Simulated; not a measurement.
# C₂H₅BrN₂: a spread of methods and bases

How do the results and run time of C₂H₅BrN₂ respond when the settings are drawn wide?

Program: an electronic-structure code, Gaussian basis. Level of theory: the settings change from run to run. These are calculated values, not measurements.

### 1 The geometry

An earlier PBE0-D4 in a triple-zeta def2 set relaxation fixed the geometry.

SMILES `CNC(=N)Br`, 10 atoms, charge 0, spin multiplicity 1.

Atoms are counted from 1 here; the program's logs count them from 0.

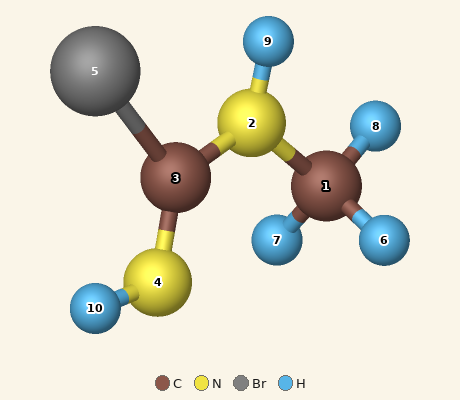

The structure; carbon brown, nitrogen yellow, bromine grey, hydrogen blue; atoms are numbered from 1 in the order of the file.

### 2 r2SCANh/def2-TZVPD

This run has coordinates scaled by 1.25, D3(BJ) with three-body dispersion, high accuracy.

The input, in.yaml:

```yaml
crystal:
  periodic: [false, false, false]
  atoms:
    - {symbol: C, position_ang: [-0.949619, -1.370533, 0.488816]}
    - {symbol: N, position_ang: [-0.264692, 0.275147, 0.763204]}
    - {symbol: C, position_ang: [0.754583, 0.969244, -0.380373]}
    - {symbol: N, position_ang: [1.281157, 0.250098, -1.669453]}
    - {symbol: Br, position_ang: [1.336074, 3.250453, 0.253343]}
    - {symbol: H, position_ang: [-1.778639, -1.400601, -0.598649]}
    - {symbol: H, position_ang: [0.057935, -2.263719, 0.273892]}
    - {symbol: H, position_ang: [-1.645709, -1.741110, 1.598985]}
    - {symbol: H, position_ang: [-0.762097, 1.022464, 1.637055]}
    - {symbol: H, position_ang: [2.074883, 0.944807, -2.363319]}
basis:
  gaussian: {orbitals: def2-TZVPD}
hamiltonian: {xc: {name: r2SCANh}, dispersion: d3bjatm}
accuracy: high
output: {forces: true}
```

Started as:

```sh
$ dft run in.yaml --threads 4 --pin off --events-out ev --progress --plain --max-ram 10444MiB
```

The log of the run (excerpt; [...] marks lines left out):

```text
Functional definition: r2SCANh
  name "r2SCANh"
  cite "Bursch, Neugebauer, Ehlert & Grimme, J. Chem. Phys. 156, 134105 (2022) doi:10.1063/5.0086040"
  cite "Furness, Kaplan, Ning, Perdew & Sun, J. Phys. Chem. Lett. 11, 8208 (2020) doi:10.1021/acs.jpclett.0c02405"
  cite "Furness, Kaplan, Ning, Perdew & Sun, J. Phys. Chem. Lett. 11, 9248 (2020) doi:10.1021/acs.jpclett.0c03077"
  parent r2scan
[...]
4188 factors; integrals over basis functions are off by at most 1.6e-8 eV
[...]
mean field -75169.80478533 eV, -2762.4393739371 hartree, gradient 2.9e-8 eV, S^2 0.000000; 0 other end points of the search recorded, 0 dependent functions left out
[...]
reference -75169.80478688 eV, -2762.4393739941 hartree; 33, 33 occupied and 217, 217 virtual orbitals, 4188 factors
Total energy: -75169.86614202 eV, -2762.4416287538 hartree
Atom 0 at    -0.949619    -1.370533     0.488816 Å, force    -0.317602    -0.797851    -0.406611 eV/Å
Atom 1 at    -0.264692     0.275147     0.763204 Å, force     0.728324     1.237568    -1.073462 eV/Å
Atom 2 at     0.754583     0.969244    -0.380373 Å, force    -0.189726    -3.719210    -2.688723 eV/Å
Atom 3 at     1.281157     0.250098    -1.669453 Å, force    -0.478169     5.634210     4.725875 eV/Å
Atom 4 at     1.336074     3.250453     0.253343 Å, force    -0.770883    -2.674077    -0.586484 eV/Å
Atom 5 at    -1.778639    -1.400601    -0.598649 Å, force     2.844693     0.392829     3.668445 eV/Å
Atom 6 at     0.057935    -2.263719     0.273892 Å, force    -3.217797     3.365139     0.787779 eV/Å
Atom 7 at    -1.645709    -1.741110     1.598985 Å, force     2.462567     1.606601    -3.642859 eV/Å
Atom 8 at    -0.762097     1.022464     1.637055 Å, force     2.112694    -2.942148    -4.084418 eV/Å
Atom 9 at     2.074883     0.944807    -2.363319 Å, force    -3.174101    -2.103060     3.300460 eV/Å
Dipole moment:    -0.457614    -0.529218     0.213962 e Å
```

Run time: 28 s. Hardware: 4 threads of Arm Neoverse V2, shared host; peak memory 1.9 GiB.

Largest force 7.369 eV/Å, dipole 3.51 D.

### 3 revPBE/pcseg-2

Set apart from the defaults: D3(BJ) dispersion, high accuracy, the search for lower states set to full.

The input, in.yaml:

```yaml
crystal:
  periodic: [false, false, false]
  atoms:
    - {symbol: C, position_ang: [-0.759696, -1.096427, 0.391053]}
    - {symbol: N, position_ang: [-0.211754, 0.220118, 0.610563]}
    - {symbol: C, position_ang: [0.603667, 0.775395, -0.304298]}
    - {symbol: N, position_ang: [1.024926, 0.200079, -1.335563]}
    - {symbol: Br, position_ang: [1.068859, 2.600363, 0.202674]}
    - {symbol: H, position_ang: [-1.422911, -1.120481, -0.478919]}
    - {symbol: H, position_ang: [0.046348, -1.810975, 0.219114]}
    - {symbol: H, position_ang: [-1.316568, -1.392888, 1.279188]}
    - {symbol: H, position_ang: [-0.609678, 0.817971, 1.309644]}
    - {symbol: H, position_ang: [1.659906, 0.755846, -1.890655]}
basis:
  gaussian: {orbitals: pcseg-2}
hamiltonian: {xc: {name: revPBE}, dispersion: d3bj}
accuracy: high
scf: {lower_state_search: full}
output: {forces: true}
```

Same command.

The log of the run (excerpt; [...] marks lines left out):

```text
Functional definition: revPBE
  name "revPBE"
  cite "Zhang & Yang, Phys. Rev. Lett. 80, 890 (1998) doi:10.1103/PhysRevLett.80.890"
  cite "Perdew, Burke & Ernzerhof, Phys. Rev. Lett. 77, 3865 (1996) doi:10.1103/PhysRevLett.77.3865"
[...]
4193 factors; integrals over basis functions are off by at most 2.0e-8 eV
[...]
mean field -75177.72646118 eV, -2762.7304901552 hartree, gradient 3.8e-8 eV, S^2 0.000000; 0 other end points of the search recorded, 0 dependent functions left out
[...]
reference -75177.72646636 eV, -2762.7304903455 hartree; 33, 33 occupied and 200, 200 virtual orbitals, 4193 factors
Total energy: -75178.30091798 eV, -2762.7516010531 hartree
Atom 0 at    -0.759696    -1.096427     0.391053 Å, force    -0.141853    -0.273459     0.017321 eV/Å
Atom 1 at    -0.211754     0.220118     0.610563 Å, force    -0.124133    -0.058679     0.320116 eV/Å
Atom 2 at     0.603667     0.775395    -0.304298 Å, force    -0.063854     0.281890     0.264201 eV/Å
Atom 3 at     1.024926     0.200079    -1.335563 Å, force     0.205172    -0.679868    -0.791839 eV/Å
Atom 4 at     1.068859     2.600363     0.202674 Å, force     0.154091     0.654014     0.198161 eV/Å
Atom 5 at    -1.422911    -1.120481    -0.478919 Å, force    -0.140837    -0.018028    -0.186816 eV/Å
Atom 6 at     0.046348    -1.810975     0.219114 Å, force     0.157533    -0.156573    -0.040400 eV/Å
Atom 7 at    -1.316568    -1.392888     1.279188 Å, force    -0.121488    -0.071777     0.179385 eV/Å
Atom 8 at    -0.609678     0.817971     1.309644 Å, force    -0.133699     0.189425     0.242852 eV/Å
Atom 9 at     1.659906     0.755846    -1.890655 Å, force     0.209068     0.133055    -0.202979 eV/Å
Dipole moment:    -0.303263    -0.142887     0.277763 e Å
```

Wall time 15 s (4 threads of Arm Neoverse V2, shared host); peak memory 1.4 GiB.

Largest force 1.064 eV/Å, dipole 2.09 D.

### 4 PBE-QIDH/def2-SVP

in.yaml: that of step 3 with these lines changed.

```diff
@@ -14,6 +14,4 @@
 basis:
-  gaussian: {orbitals: pcseg-2}
-hamiltonian: {xc: {name: revPBE}, dispersion: d3bj}
-accuracy: high
-scf: {lower_state_search: full}
+  gaussian: {orbitals: def2-SVP}
+hamiltonian: {xc: {name: PBE-QIDH}}
 output: {forces: true}
```

Launched as before.

The log of the run (excerpt; [...] marks lines left out):

```text
Functional definition: PBE-QIDH
  name "PBE-QIDH"
  cite "Brémond, Sancho-García, Pérez-Jiménez & Adamo, J. Chem. Phys. 141, 031101 (2014) doi:10.1063/1.4890314"
  cite "Perdew, Burke & Ernzerhof, Phys. Rev. Lett. 77, 3865 (1996) doi:10.1103/PhysRevLett.77.3865"
[...]
1139 factors; integrals over basis functions are off by at most 1.4e-3 eV
[...]
mean field -75135.67892089 eV, -2761.1852715502 hartree, gradient 7.7e-6 eV, S^2 0.000000; 0 other end points of the search recorded, 0 dependent functions left out
13 core orbitals not correlated: weight in the atoms' cores, before any rotation towards them, 1.000 or more for the frozen orbitals, at most 0.000 for the correlated occupied ones
reference -75135.67893126 eV, -2761.1852719315 hartree; 20, 20 occupied and 80, 80 virtual orbitals, 1139 factors
second order -25.75695771 eV of doubles, -0.00000000 eV of singles
[...]
Atom 0 at    -0.759696    -1.096427     0.391053 Å, force     0.124418     0.278198     0.016094 eV/Å
Atom 1 at    -0.211754     0.220118     0.610563 Å, force    -0.088490    -0.221539     0.018912 eV/Å
Atom 2 at     0.603667     0.775395    -0.304298 Å, force     0.058874     0.208621     0.038150 eV/Å
Atom 3 at     1.024926     0.200079    -1.335563 Å, force     0.004649    -0.114347    -0.086599 eV/Å
Atom 4 at     1.068859     2.600363     0.202674 Å, force    -0.024276    -0.125410    -0.036198 eV/Å
Atom 5 at    -1.422911    -1.120481    -0.478919 Å, force    -0.070018    -0.020599    -0.089672 eV/Å
Atom 6 at     0.046348    -1.810975     0.219114 Å, force     0.081981    -0.080296    -0.028806 eV/Å
Atom 7 at    -1.316568    -1.392888     1.279188 Å, force    -0.056510    -0.034909     0.090413 eV/Å
Atom 8 at    -0.609678     0.817971     1.309644 Å, force    -0.055725     0.068387     0.084245 eV/Å
Atom 9 at     1.659906     0.755846    -1.890655 Å, force     0.025098     0.041892    -0.006539 eV/Å
Dipole moment:    -0.282204    -0.092754     0.263615 e Å
```

Wall time 3.8 s (4 threads of Arm Neoverse V2, shared host); peak memory 0.3 GiB.

Largest force 0.305 eV/Å, dipole 1.91 D.

### 5 SVWN5/ANO-RCC-VTZP

Set apart from the defaults: unrestricted orbitals, atoms shaken by 0.08 Å, high accuracy.

The input, in.yaml:

```yaml
crystal:
  periodic: [false, false, false]
  atoms:
    - {symbol: C, position_ang: [-0.652566, -1.155975, 0.416985]}
    - {symbol: N, position_ang: [-0.192663, 0.288222, 0.702507]}
    - {symbol: C, position_ang: [0.627214, 0.789654, -0.190621]}
    - {symbol: N, position_ang: [0.992694, 0.183053, -1.355121]}
    - {symbol: Br, position_ang: [1.001338, 2.478631, 0.235387]}
    - {symbol: H, position_ang: [-1.464082, -1.116398, -0.565601]}
    - {symbol: H, position_ang: [0.061415, -1.893822, 0.324139]}
    - {symbol: H, position_ang: [-1.249733, -1.307366, 1.315094]}
    - {symbol: H, position_ang: [-0.637506, 0.837610, 1.261393]}
    - {symbol: H, position_ang: [1.677122, 0.742490, -1.891027]}
basis:
  gaussian: {orbitals: ANO-RCC-VTZP}
magnetization: {spin_polarized: true, initial_magnetization: 0}
hamiltonian: {xc: {name: SVWN5}}
accuracy: high
output: {forces: true}
```

Same command.

The log of the run (excerpt; [...] marks lines left out):

```text
Functional definition: SVWN5
  name "SVWN5"
  cite "Dirac, Proc. Camb. Phil. Soc. 26, 376 (1930) doi:10.1017/S0305004100016108"
  cite "Slater, Phys. Rev. 81, 385 (1951) doi:10.1103/PhysRev.81.385"
  cite "Vosko, Wilk & Nusair, Can. J. Phys. 58, 1200 (1980) doi:10.1139/p80-159"
[...]
4446 factors; integrals over basis functions are off by at most 4.3e-9 eV
[...]
mean field -75914.09463401 eV, -2789.7915213785 hartree, gradient 6.6e-8 eV, S^2 0.000000; 0 other end points of the search recorded, 0 dependent functions left out
[...]
reference -75914.09464126 eV, -2789.7915216447 hartree; 33, 33 occupied and 200, 200 virtual orbitals, 4446 factors
Total energy: -75914.09464126 eV, -2789.7915216447 hartree
Relativity: scalar
Atom 0 at    -0.652566    -1.155975     0.416985 Å, force    -4.537119     4.687772    -0.841546 eV/Å
Atom 1 at    -0.192663     0.288222     0.702507 Å, force     3.201396    -8.442944    -5.353007 eV/Å
Atom 2 at     0.627214     0.789654    -0.190621 Å, force     1.108675    -2.722760    -5.458023 eV/Å
Atom 3 at     0.992694     0.183053    -1.355121 Å, force    -0.992079     1.402715     3.917700 eV/Å
Atom 4 at     1.001338     2.478631     0.235387 Å, force     1.068002     3.165914     0.544472 eV/Å
Atom 5 at    -1.464082    -1.116398    -0.565601 Å, force     2.392451    -0.284656     2.452547 eV/Å
Atom 6 at     0.061415    -1.893822     0.324139 Å, force     2.130922    -1.234190    -0.483782 eV/Å
Atom 7 at    -1.249733    -1.307366     1.315094 Å, force    -0.387788    -0.672609     0.129950 eV/Å
Atom 8 at    -0.637506     0.837610     1.261393 Å, force    -3.669256     4.095629     4.670802 eV/Å
Atom 9 at     1.677122     0.742490    -1.891027 Å, force    -0.315205     0.005128     0.420887 eV/Å
Dipole moment:    -0.298635    -0.019517     0.394974 e Å
```

It took 2.3 min on 4 threads of Arm Neoverse V2, shared host; peak memory 1.9 GiB.

Largest force 10.497 eV/Å, dipole 2.38 D, ⟨S²⟩ 0.000.

(Continued in part 2 of 2.)
